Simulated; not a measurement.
**Energy of BiTeBr along a shift of atoms along one path**

System: BiTeBr (3 atoms in the cell).
Method: DFT LDA, scalar-relativistic, plane waves, PAW, no spin polarisation.

The 7 runs differ only in the geometry, by a shift of atoms along one path in a fixed cell. The shift s is measured from run 4: Te2 moves along the Cartesian direction (0.00, 0.00, 1.00). The structure derives from a Materials Project entry.

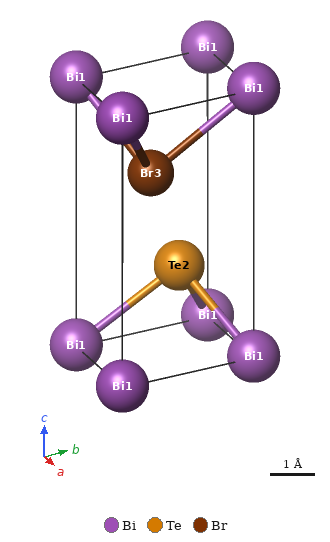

Figure 1. The structure of run 4 (ball-and-stick view of the cell of the calculation, seen slightly off an axis; atoms are numbered from 1 in the order of the input).

### Input of run 4
```yaml
crystal:
  lattice:
    - [4.1903004778, 0.0, 0.0]
    - [-2.0951502389, 3.6289066633, 0.0]
    - [0.0, 0.0, 6.2682288506]
  atoms:
    - { symbol: Bi, position: [0.0, 0.0, 0.0064226183] }
    - { symbol: Te, position: [0.3333333333, 0.6666666667, 0.2802389183] }
    - { symbol: Br, position: [0.6666666667, 0.3333333333, 0.7133384634] }
basis:
  ecutwfc: 420
kpoints:
  mp_grid: { grid: [9, 9, 4] }
hamiltonian:
  xc: lda
scf:
  occupations: { method: gaussian, width: 0.05 }
output:
  forces: true
  stress: true
  eigenvalues: true
```

Command:
```bash
dft run input.yaml --threads 1 --pin off --max-ram 2048MiB --backend cpu --events-out ev --progress --plain --runs-dir out
```

Run 6 differs from it as follows:
```diff
-    - { symbol: Te, position: [0.3333333333, 0.6666666667, 0.2802389183] }
+    - { symbol: Te, position: [0.3333333333, 0.6666666667, 0.318073233] }
```

### Results, with one run withheld

| run | shift s of Te2 (Å) | free energy per atom, from the lowest run given (meV) | pressure (GPa) | gap on the mesh (eV) | force along the path (eV/Å) |
| --- | --- | --- | --- | --- | --- |
| 1 | −0.3558 | 200.43 | 8.03 | 0.92 | 3.128 |
| 2 | −0.2372 | 95.15 | 5.56 | 1.10 | 2.186 |
| 3 | −0.1186 | 28.19 | 3.34 | 1.00 | 1.202 |
| 4 | 0.0000 | 0.00 | 1.43 | 0.91 | 0.231 |
| 5 | 0.1186 | 9.13 | −0.15 | 0.94 | −0.679 |
| 6 | 0.2372 | ? | ? | ? | ? |
| 7 | 0.3558 | 125.14 | −2.23 | 1.00 | −2.172 |

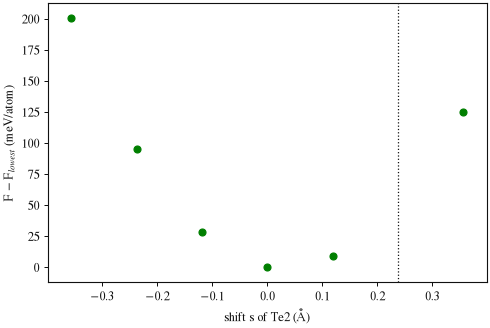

Figure 2. Free energy per atom of the runs given; the dotted line marks run 6.

Fit the runs given and predict run 6.

A cubic polynomial in the coordinate, fitted to the 6 runs given, misses them by at most 0.62 meV per atom. With x = s + 0.0395, it reads F = 5.7233 − 183.11 x + 1306.6 x² − 199.05 x³ (meV per atom). At run 6 it gives 50.88 meV per atom, and the run itself gives 52.33. The slope of the fit gives a force −dF/ds of −1.483 eV/Å along the path (summed over the atoms that move), and the printed forces give −1.488 eV/Å. The fit has its minimum at s = 0.0317 Å. So low a polynomial doesn't follow these energies more closely. The gap on the mesh lies between 0.91 eV (run 4) and 1.10 eV (run 2); run 6 has 1.02 eV. These are gaps of this functional on this mesh, which can miss the band edges; they aren't the measured gap.

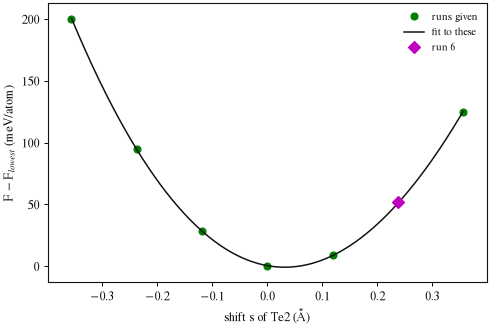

Figure 3. The fit and the withheld run.

### Output, shortened to warnings, some set-up lines, iterations and results (run 6)
```
Basis set: ecut = 420 eV, 1851 PW (Γ)
Symmetry: 6 space group operations
k-points: 43 of 324 (time reversal used)
Initial density: superposition of atomic densities (neutral atoms: chi_scale 0, normalization atom), corrected by the library's trained network
[...]
SCF iter   1: F=—  HF=-21608.107831 eV  |F-HF|=—  |Δ(HF+E_count)|=         —  Δρ=3.91e-3  dr2=1.43e-2  ethr=1.77e-3  ⟨swp⟩=7.1  Hψ=5012  notcnv=0
SCF iter   2: F=—  HF=-21608.101777 eV  |F-HF|=—  |Δ(HF+E_count)|=   6.05e-3  Δρ=2.17e-3  dr2=2.56e-3  ethr=3.75e-5  ⟨swp⟩=2.5  Hψ=1959  notcnv=0
SCF iter   3: F=—  HF=-21608.101187 eV  |F-HF|=—  |Δ(HF+E_count)|=   5.90e-4  Δρ=5.67e-4  dr2=3.70e-4  ethr=6.73e-6  ⟨swp⟩=2.1  Hψ=1785  notcnv=0
SCF iter   4: F=—  HF=-21608.101116 eV  |F-HF|=—  |Δ(HF+E_count)|=   7.06e-5  Δρ=1.28e-4  dr2=2.10e-5  ethr=9.73e-7  ⟨swp⟩=1.8  Hψ=1207  notcnv=0
SCF iter   5: F=—  HF=-21608.101110 eV  |F-HF|=—  |Δ(HF+E_count)|=   6.08e-6  Δρ=2.94e-5  dr2=1.49e-6  ethr=5.53e-8  ⟨swp⟩=2.6  Hψ=1680  notcnv=0
SCF iter   6: F=—  HF=-21608.101110 eV  |F-HF|=—  |Δ(HF+E_count)|=   1.01e-7  Δρ=1.06e-5  dr2=2.13e-7  ethr=3.92e-9  ⟨swp⟩=2.7  Hψ=1763  notcnv=0
SCF iter   7: F=-21608.101110 eV  HF=-21608.101110 eV  |F-HF|=2.30e-9  |Δ(HF+E_count)|=   2.49e-9  Δρ=2.99e-6  dr2=1.26e-8  ethr=2.63e-10  ⟨swp⟩=6.7  Hψ=4635  notcnv=0
SCF 1 converged in 7 iterations: F = -21608.101110 eV  dr2 = 1.26e-8
SCF converged after 7 iterations
Free energy (F): -21608.101110 eV
Harris-Foulkes:  -21608.101110 eV  (|F-HF|=2.30e-9)
Internal energy: -21608.101110 eV  (E = F + TS)
E sigma→0 (E₀):  -21608.101110 eV
Fermi energy:    8.029134 eV
--- Per-component energies (eV) ---
  E_band       = -406.349382
  E_kinetic    = 617.239247
  E_local      = -3249.250996  (includes V_loc(G=0)·N_el)
  E_nonlocal   = 332.263907
  E_hartree    = 1465.659528
  E_xc         = -535.812659
  E_vxc        = -354.541597  (∫ρ·V_xc dr)
  E_paw        = -17023.086812  (= ΣΔE_a)
  E_vpaw       = -683.378197  (= ΣTr[D̂ρ^β])
  E_aug_tail   = -0.000745  (compensation charges beyond the density's cutoff)
  E_ewald      = -3215.992867
  E_core_change = 0.880288  (= ΣΔE_core)
  E_smearing   = -0.000000  (= −TS)
  E_closure    = 0.000000  (closes the sum)
  Σ components = -21608.101110   (vs F -21608.101110, Δ=0.00e0)
--- Forces (eV/Å), atoms counted from 1 ---
  atom   1  Bi     0.00000000    -0.00000000     1.43445595
  atom   2  Te    -0.00000000    -0.00000000    -1.48829966
  atom   3  Br     0.00000000     0.00000000     0.05390450
  max |Σ_I F_I| component: 6.08e-5 eV/Å
--- Stress (GPa, compression-positive) ---
       -0.618222       0.000000       0.000000
       -0.000000      -0.618222      -0.000000
        0.000000      -0.000000      -2.896762
  P = ⅓ Tr σ = -1.3777 GPa (-13.777 kbar)
```

Notes: Spin–orbit coupling is left out, which matters for Bi.

Timing: 7 timed runs behind this (LDA single point; inputs of 3 atoms) needed 5.7 to 6.7 s of wall time each (median 6.3 s), on one thread of AMD EPYC 7R13 (Zen 3). The hosts were shared, and the program was a development build.
